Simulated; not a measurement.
# CrWN₂: which moments are parallel?

CrWN₂ in the trigonal space group R3m. Collinear spins, PBEsol+U. Red arrows stand for moments up, blue ones for moments down; the arrows' direction in space is only a way to draw them. Other atoms are drawn small. Thin lines mark a cell that repeats in the calculation.

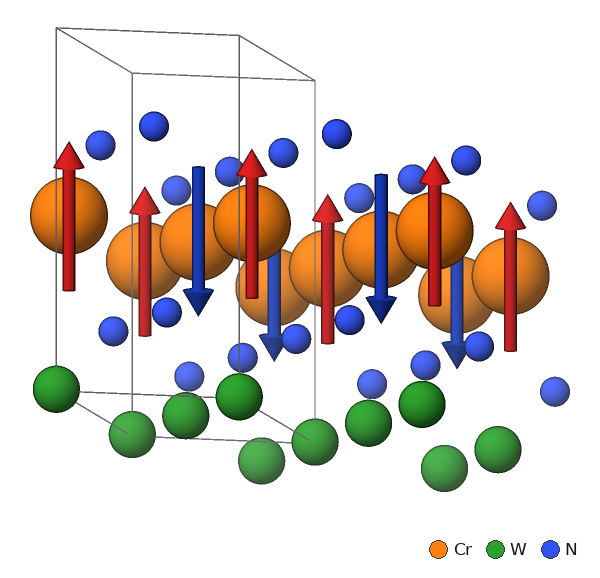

The Cr atoms carry 2.85 μB each, as the program attributes them to the atoms. Counted once each, as many moments point up as down, so the order is antiferromagnetic; the picture shows some atoms more than once. Seen from any one Cr atom, of the 6 Cr at 2.86 Å, 2 are parallel and 4 antiparallel; of the 6 Cr at 4.95 Å, 2 are parallel and 4 antiparallel; of the 6 Cr at 5.58 Å, 2 are parallel and 4 antiparallel. One run doesn't tell whether another order has a lower energy.

The run (SCF, PBEsol+U, spin-polarised, CrWN2, 8 atoms, k-mesh 12×6×12, cutoff 420 eV) took 43 s on 4 threads of Arm Neoverse V2, shared host.
